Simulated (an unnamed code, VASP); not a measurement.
**Mn2Ga2S5: VASP beside the unnamed code**

One calculation is typed for both programs; each brings its own data sets and cutoff. How far apart do they land?

Method: plane waves, with VASP 6.6.1 beside it; single point at PBE, DFT+U, in the unnamed code.

### 1. Starting point

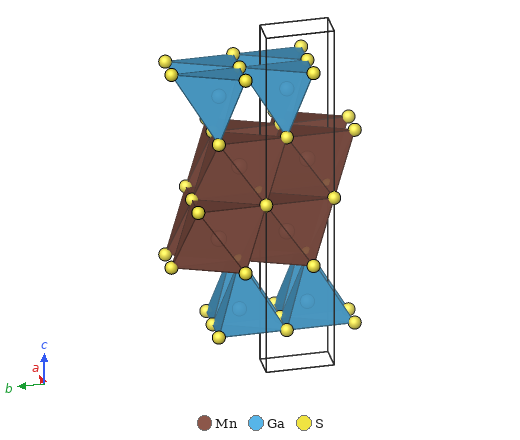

The cell as given, from a free direction (manganese brown, gallium blue, sulfur yellow). 2×2×1 cells are drawn. Some periodic images of atoms are drawn too.

Coordinates:

```cif
data_structure
_symmetry_space_group_name_H-M 'P-3m1'
_symmetry_Int_Tables_number 164
_cell_length_a 3.7280
_cell_length_b 3.7280
_cell_length_c 15.3335
_cell_angle_alpha 90.000
_cell_angle_beta 90.000
_cell_angle_gamma 120.000
_cell_volume 184.55
loop_
_atom_site_label
_atom_site_type_symbol
_atom_site_symmetry_multiplicity
_atom_site_Wyckoff_symbol
_atom_site_fract_x
_atom_site_fract_y
_atom_site_fract_z
_atom_site_occupancy
Mn1 Mn 2 d 0.33333 0.66667 0.40190 1
Ga1 Ga 2 d 0.33333 0.66667 0.82860 1
S1 S 1 b 0.00000 0.00000 0.50000 1
S2 S 2 d 0.33333 0.66667 0.68311 1
S3 S 2 d 0.33333 0.66667 0.10589 1
```

### 2. VASP: single point, PBE, DFT+U

A single point gives forces, pressure and levels at one fixed geometry, so differences don't come from the geometry; what else differs is listed under the comparison.

Lines of VASP's logs that name or quote its potential files are left out.

The input, INCAR:

```
SYSTEM = Mn2Ga2S5
PREC = Normal
ENCUT = 350
EDIFF = 1E-06
NELM = 150
ISMEAR = -1
SIGMA = 0.02
LREAL = .FALSE.
ALGO = Normal
GGA = PE
NBANDS = 50
ISPIN = 2
MAGMOM = 4.5 -4.5 0 0 0 0 0 0 0
LDAU = .TRUE.
LDAUTYPE = 2
LDAUL = 2 -1 -1
LDAUU = 4 0 0
LDAUJ = 0 0 0
LDAUPRINT = 1
LASPH = .TRUE.
LMAXMIX = 4
LORBIT = 11
LWAVE = .FALSE.
LCHARG = .TRUE.
KPAR = 4
AMIX = 0.2
BMIX = 1E-04
AMIX_MAG = 0.8
BMIX_MAG = 1E-04
```

The input, POSCAR:

```
Mn2Ga2S5
1.0
    3.7279544901      0.0000000000      0.0000000000
   -1.8639772451      3.2285032926      0.0000000000
    0.0000000000      0.0000000000     15.3334560000
Mn Ga S
2 2 5
Direct
    0.3333333300      0.6666666700      0.4018990000
    0.6666666700      0.3333333300      0.5981010000
    0.3333333300      0.6666666700      0.8286040000
    0.6666666700      0.3333333300      0.1713960000
    0.0000000000      0.0000000000      0.5000000000
    0.3333333300      0.6666666700      0.6831100000
    0.6666666700      0.3333333300      0.3168900000
    0.3333333300      0.6666666700      0.1058920000
    0.6666666700      0.3333333300      0.8941080000
```

The input, KPOINTS:

```
Automatic mesh
0
Gamma
8 8 2
0 0 0
```

PAW data sets: Mn_pv, Ga_d and S (PBE family, release 64).

Run with:

```sh
$ mpirun -np 4 vasp_std
```

Numbers of over 12 decimals in the logs are rounded to 6 here.

The program printed:

```text
[banner, memory and clock lines left out]
running    4 mpi-ranks, on    1 nodes
 distrk:  each k-point on    1 cores,    4 groups
 distr:  one band on    1 cores,    1 groups

 POSCAR found type information on POSCAR MnGaS
 POSCAR found :  3 types and       9 ions
 LDA part: xc-table for (Slater+PW92), standard interpolation
 POSCAR, INCAR and KPOINTS ok, starting setup
 FFT: planning ... GRIDC
 FFT: planning ... GRID_SOFT
 FFT: planning ... GRID
 WAVECAR not read
 entering main loop
       N       E                     dE             d eps       ncg     rms          rms(c)
DAV:   1     0.775288608976E+03    0.77529E+03   -0.32695E+04  4734   0.164E+03
DAV:   2     0.788568372946E+02   -0.69643E+03   -0.66323E+03  4194   0.503E+02
DAV:   3    -0.396698955412E+02   -0.11853E+03   -0.11484E+03  5096   0.166E+02
DAV:   4    -0.475286180070E+02   -0.78587E+01   -0.77887E+01  4820   0.455E+01
DAV:   5    -0.478512005300E+02   -0.32258E+00   -0.32192E+00  5376   0.914E+00    0.196E+01
DAV:   6    -0.478014320966E+02    0.49768E-01   -0.78692E+00  5224   0.263E+01    0.174E+01
DAV:   7    -0.475445892270E+02    0.25684E+00   -0.34858E+00  5446   0.155E+01    0.142E+01
DAV:   8    -0.475495990071E+02   -0.50098E-02   -0.15824E+00  4896   0.833E+00    0.933E+00
DAV:   9    -0.475565293508E+02   -0.69303E-02   -0.75909E-01  4974   0.772E+00    0.525E+00
DAV:  10    -0.475539133031E+02    0.26160E-02   -0.16975E-01  4762   0.372E+00    0.266E+00
DAV:  11    -0.475504643143E+02    0.34490E-02   -0.49387E-02  5448   0.214E+00    0.887E-01
DAV:  12    -0.475388344662E+02    0.11630E-01   -0.43979E-02  5630   0.160E+00    0.472E-01
DAV:  13    -0.475392365813E+02   -0.40212E-03   -0.23855E-02  4726   0.877E-01    0.272E-01
DAV:  14    -0.475393335109E+02   -0.96930E-04   -0.15782E-03  5052   0.270E-01    0.233E-01
DAV:  15    -0.475394234340E+02   -0.89923E-04   -0.53808E-04  5544   0.146E-01    0.152E-01
DAV:  16    -0.475394293626E+02   -0.59286E-05   -0.26416E-04  5196   0.115E-01    0.584E-02
DAV:  17    -0.475394349885E+02   -0.56259E-05   -0.89258E-05  4840   0.539E-02    0.193E-02
DAV:  18    -0.475394355130E+02   -0.52444E-06   -0.17264E-05  4332   0.216E-02    0.185E-02
DAV:  19    -0.475394360716E+02   -0.55867E-06   -0.18299E-06  3306   0.717E-03
   1 F= -.47539436E+02 E0= -.47539436E+02  d E =-.116899E-06  mag=    -0.0000
```

OUTCAR, selected parts (step 2):

```text
ion  position               nearest neighbor table
   1  0.333  0.667  0.402-   7 2.52   7 2.52   7 2.52   5 2.63   5 2.63   5 2.63
   2  0.667  0.333  0.598-   6 2.52   6 2.52   6 2.52   5 2.63   5 2.63   5 2.63
   3  0.333  0.667  0.829-   6 2.23   9 2.38   9 2.38   9 2.38
   4  0.667  0.333  0.171-   7 2.23   8 2.38   8 2.38   8 2.38
   5  0.000  0.000  0.500-   1 2.63   2 2.63   2 2.63   1 2.63   2 2.63   1 2.63
   6  0.333  0.667  0.683-   3 2.23   2 2.52   2 2.52   2 2.52
   7  0.667  0.333  0.317-   4 2.23   1 2.52   1 2.52   1 2.52
   8  0.333  0.667  0.106-   4 2.38   4 2.38   4 2.38
   9  0.667  0.333  0.894-   3 2.38   3 2.38   3 2.38

  LATTYP: Found a hexagonal cell.
 ALAT       =     3.7279544901
 C/A-ratio  =     4.1131017132

 Subroutine GETGRP returns: Found 12 space group operations
 (whereof 12 operations were pure point group operations)

The static configuration has the point symmetry D_3d.

 Found     20 irreducible k-points:

   k-points           NKPTS =     20   k-points in BZ     NKDIM =     20   number of bands    NBANDS=     50

   dimension x,y,z NGX =    18 NGY =   18 NGZ =   70
   dimension x,y,z NGXF=    36 NGYF=   36 NGZF=  140

   ENCUT  =  350.0 eV  25.72 Ry    5.07 a.u.   5.69  5.69 23.39*2*pi/ulx,y,z

   NELECT =      82.0000    total number of electrons

 k-points in reciprocal lattice and weights: Automatic mesh
   0.00000000  0.00000000  0.00000000       0.008
   0.12500000  0.00000000  0.00000000       0.047
   0.25000000  0.00000000  0.00000000       0.047
   0.37500000 -0.00000000  0.00000000       0.047
   0.50000000  0.00000000  0.00000000       0.023
   0.12500000  0.12500000  0.00000000       0.047
   0.25000000  0.12500000  0.00000000       0.094
   0.37500000  0.12500000  0.00000000       0.094
   0.25000000  0.25000000  0.00000000       0.047
[...]
0.25000000  0.25000000  0.50000000       0.047
   0.37500000  0.25000000  0.50000000       0.047

atom =   1  type =  1  l = 2

 onsite density matrix

spin component  1

  0.9352  0.0000  0.0000  0.0100 -0.0000
  0.0000  0.9466  0.0000 -0.0000  0.0100
  0.0000  0.0000  0.9275  0.0000  0.0000
  0.0100 -0.0000  0.0000  0.9466 -0.0000
 -0.0000  0.0100  0.0000 -0.0000  0.9352

spin component  2

  0.0429  0.0000  0.0000  0.0368  0.0000
  0.0000  0.0671  0.0000 -0.0000  0.0368
  0.0000  0.0000  0.0129  0.0000  0.0000
  0.0368 -0.0000  0.0000  0.0671 -0.0000
  0.0000  0.0368  0.0000 -0.0000  0.0429

 occupancies and eigenvectors

  o =  0.0129  v =  0.0000  0.0000  0.0000  0.0000  0.0000 -0.0000  0.0000  1.0000  0.0000 -0.0000      0.0000  0.0000  0.0000  0.0000  0.0000  0.0000  0.0000  0.0000  0.0000  0.0000
  o =  0.0162  v =  0.0000  0.0000  0.0000  0.0000  0.0000 -0.6750  0.3242 -0.0000  0.4889 -0.4475      0.0000  0.0000  0.0000  0.0000  0.0000  0.0000  0.0000  0.0000  0.0000  0.0000
  o =  0.0162  v =  0.0000  0.0000  0.0000  0.0000  0.0000  0.4475  0.4889  0.0000 -0.3242 -0.6750      0.0000  0.0000  0.0000  0.0000  0.0000  0.0000  0.0000  0.0000  0.0000  0.0000
  o =  0.0938  v =  0.0000  0.0000  0.0000  0.0000  0.0000 -0.4889 -0.4476 -0.0000 -0.6749 -0.3242      0.0000  0.0000  0.0000  0.0000  0.0000  0.0000  0.0000  0.0000  0.0000  0.0000
  o =  0.0938  v =  0.0000  0.0000  0.0000  0.0000  0.0000  0.3242 -0.6749  0.0000  0.4476 -0.4889      0.0000  0.0000  0.0000  0.0000  0.0000  0.0000  0.0000  0.0000  0.0000  0.0000
  o =  0.9275  v = -0.0000  0.0000  1.0000  0.0000 -0.0000  0.0000  0.0000  0.0000  0.0000  0.0000      0.0000  0.0000  0.0000  0.0000  0.0000  0.0000  0.0000  0.0000  0.0000  0.0000
  o =  0.9294  v = -0.7205  0.2778 -0.0000  0.4190 -0.4777  0.0000  0.0000  0.0000  0.0000  0.0000      0.0000  0.0000  0.0000  0.0000  0.0000  0.0000  0.0000  0.0000  0.0000  0.0000
  o =  0.9294  v =  0.4777  0.4190  0.0000 -0.2778 -0.7205  0.0000  0.0000  0.0000  0.0000  0.0000      0.0000  0.0000  0.0000  0.0000  0.0000  0.0000  0.0000  0.0000  0.0000  0.0000
  o =  0.9525  v = -0.4190 -0.4777 -0.0000 -0.7205 -0.2778  0.0000  0.0000  0.0000  0.0000  0.0000      0.0000  0.0000  0.0000  0.0000  0.0000  0.0000  0.0000  0.0000  0.0000  0.0000
  o =  0.9525  v =  0.2778 -0.7205  0.0000  0.4777 -0.4190  0.0000  0.0000  0.0000  0.0000  0.0000      0.0000  0.0000  0.0000  0.0000  0.0000  0.0000  0.0000  0.0000  0.0000  0.0000

atom =   2  type =  1  l = 2

 onsite density matrix

spin component  1

  0.0429  0.0000  0.0000  0.0368  0.0000
  0.0000  0.0671  0.0000 -0.0000  0.0368
  0.0000  0.0000  0.0129  0.0000  0.0000
  0.0368 -0.0000  0.0000  0.0671 -0.0000
[...]
o =  0.0938  v =  0.3242 -0.6750  0.0000  0.4475 -0.4889  0.0000  0.0000  0.0000  0.0000  0.0000      0.0000  0.0000  0.0000  0.0000  0.0000  0.0000  0.0000  0.0000  0.0000  0.0000
  o =  0.9275  v =  0.0000  0.0000  0.0000  0.0000  0.0000 -0.0000  0.0000  1.0000  0.0000 -0.0000      0.0000  0.0000  0.0000  0.0000  0.0000  0.0000  0.0000  0.0000  0.0000  0.0000
  o =  0.9294  v =  0.0000  0.0000  0.0000  0.0000  0.0000 -0.7205  0.2778 -0.0000  0.4190 -0.4777      0.0000  0.0000  0.0000  0.0000  0.0000  0.0000  0.0000  0.0000  0.0000  0.0000
  o =  0.9294  v =  0.0000  0.0000  0.0000  0.0000  0.0000  0.4777  0.4190  0.0000 -0.2778 -0.7205      0.0000  0.0000  0.0000  0.0000  0.0000  0.0000  0.0000  0.0000  0.0000  0.0000
  o =  0.9525  v =  0.0000  0.0000  0.0000  0.0000  0.0000 -0.4190 -0.4777 -0.0000 -0.7205 -0.2778      0.0000  0.0000  0.0000  0.0000  0.0000  0.0000  0.0000  0.0000  0.0000  0.0000
  o =  0.9525  v =  0.0000  0.0000  0.0000  0.0000  0.0000  0.2778 -0.7205  0.0000  0.4777 -0.4190      0.0000  0.0000  0.0000  0.0000  0.0000  0.0000  0.0000  0.0000  0.0000  0.0000

 average (electrostatic) potential at core
       1 -69.6534       2 -69.6534       3 -66.4997       4 -66.4997       5 -86.0383
       6 -86.3620       7 -86.3620       8 -87.6626       9 -87.6626

 E-fermi :   4.8705

 spin component 1
 k-point     1 :       0.0000    0.0000    0.0000
  band No.  band energies     occupation
    ...
     37       3.2701      1.00000
     38       3.8502      1.00000
     39       3.8502      1.00000
     40       4.6192      1.00000
     41       4.6192      1.00000
     42       5.0934      0.00001
     43       5.6056      0.00000
     44       7.8142      0.00000
     45       7.8880      0.00000
     46       7.8880      0.00000
    ...

 k-point     2 :       0.1250    0.0000    0.0000
  band No.  band energies     occupation
    ...
     37       3.1936      1.00000
     38       3.3110      1.00000
     39       3.6765      1.00000
     40       4.0973      1.00000
     41       4.5291      1.00000
     42       5.8845      0.00000
     43       6.2322      0.00000
     44       7.7193      0.00000
     45       7.9596      0.00000
     46       8.0771      0.00000
    ...

 k-point     3 :       0.2500    0.0000    0.0000
  band No.  band energies     occupation
    ...
     37       2.7928      1.00000
     38       2.8582      1.00000
     39       3.2516      1.00000
     40       3.6411      1.00000
     41       4.3872      1.00000
     42       6.3323      0.00000
     43       6.4280      0.00000
     44       7.3133      0.00000
     45       7.8203      0.00000
     46       8.0833      0.00000
    ...

 k-point     4 :       0.3750   -0.0000    0.0000
  band No.  band energies     occupation
    ...
     37       2.3358      1.00000
     38       2.5489      1.00000
     39       2.8948      1.00000
     40       3.6023      1.00000
     41       4.3000      1.00000
     42       5.9224      0.00000
     43       6.2057      0.00000
     44       6.9589      0.00000
     45       7.4172      0.00000
     46       7.8784      0.00000
    ...

 k-point     5 :       0.5000    0.0000    0.0000
  band No.  band energies     occupation
    ...
     37       1.9896      1.00000
     38       2.3646      1.00000
     39       2.7982      1.00000
     40       3.6582      1.00000
     41       4.2731      1.00000
     42       5.7231      0.00000
     43       6.0985      0.00000
     44       6.8869      0.00000
     45       7.1250      0.00000
     46       7.6498      0.00000
    ...

 k-point     6 :       0.1250    0.1250    0.0000
  band No.  band energies     occupation
    ...
     37       2.7262      1.00000
     38       3.0814      1.00000
     39       3.1978      1.00000
     40       3.9183      1.00000
     41       4.2299      1.00000
     42       6.5841      0.00000
     43       6.7562      0.00000
     44       7.7534      0.00000
     45       7.8892      0.00000
     46       8.0426      0.00000
    ...

  Total        1.7877463      1.7877463      1.0078989     -0.0000000      0.0000000     -0.0000000
  in kB       15.5204599     15.5204599      8.7501533     -0.0000000      0.0000000     -0.0000000
  external PRESSURE =      13.2636910 kB  Pullay stress =       0.0000000 kB

  energy-cutoff  :      350.00
  volume of cell :      184.55
      direct lattice vectors                 reciprocal lattice vectors
     3.727954490  0.000000000  0.000000000     0.268243618  0.154870525  0.000000000
    -1.863977245  3.228503293  0.000000000     0.000000000  0.309741050  0.000000000
     0.000000000  0.000000000 15.333456000     0.000000000  0.000000000  0.065216870

 POSITION                                       TOTAL-FORCE (eV/Angst)
 -----------------------------------------------------------------------------------
     -0.00000      2.15234      6.16250         0.000000     -0.000000      0.189392
      1.86398      1.07617      9.17096        -0.000000     -0.000000     -0.189392
     -0.00000      2.15234     12.70536         0.000000      0.000000     -0.281130
      1.86398      1.07617      2.62809        -0.000000     -0.000000      0.281130
      0.00000      0.00000      7.66673         0.000000     -0.000000      0.000000
     -0.00000      2.15234     10.47444        -0.000000      0.000000      0.600423
      1.86398      1.07617      4.85902         0.000000      0.000000     -0.600423
     -0.00000      2.15234      1.62369        -0.000000     -0.000000      0.020214
      1.86398      1.07617     13.70977         0.000000     -0.000000     -0.020214
 -----------------------------------------------------------------------------------
    total drift:                                0.000000     -0.000000      0.000000

  FREE ENERGIE OF THE ION-ELECTRON SYSTEM (eV)
  ---------------------------------------------------
  free  energy   TOTEN  =       -47.5394360716 eV

  energy  without entropy=      -47.5394359547  energy(sigma->0) =      -47.53943601

 total charge
# of ion       s       p       d       tot
------------------------------------------
    1        0.225   6.183   4.906  11.314
    2        0.225   6.183   4.906  11.314
    3        0.827   0.723  10.043  11.592
    4        0.827   0.723  10.043  11.592
    5        1.324   2.443   0.000   3.767
    6        1.327   2.450   0.000   3.776
    7        1.327   2.450   0.000   3.776
    8        1.344   2.364   0.000   3.707
    9        1.344   2.364   0.000   3.707
--------------------------------------------------
tot          8.768  25.881  29.897  64.546

 magnetization (x)
# of ion       s       p       d       tot
------------------------------------------
    1        0.031   0.027   4.449   4.507
    2       -0.031  -0.027  -4.449  -4.507
    3       -0.008  -0.008  -0.002  -0.018
    4        0.008   0.008   0.002   0.018
    5        0.000   0.000   0.000   0.000
    6       -0.012  -0.016   0.000  -0.029
    7        0.012   0.016   0.000   0.029
    8        0.001   0.012   0.000   0.013
    9       -0.001  -0.012   0.000  -0.013
--------------------------------------------------
tot          0.000   0.000   0.000   0.000

[... 1 further part left out ...]
```

The run ends at a pressure of 1.33 GPa, with forces up to 0.60 eV/Å.

(Part 1 of 2 ends here.)

[Lines on the potential files, build, host, timing and source positions are cut from VASP's logs without a mark.]

[Logs are printed without paths, hosts, clocks, repeated set-up lines and the standing remarks that a program may print on its own settings, such as how far it seeks lower states.]

[Hosts, paths, dates, database ids (printed as entryN), source tags and the programs' standing remarks are cut or masked in the printed files.]
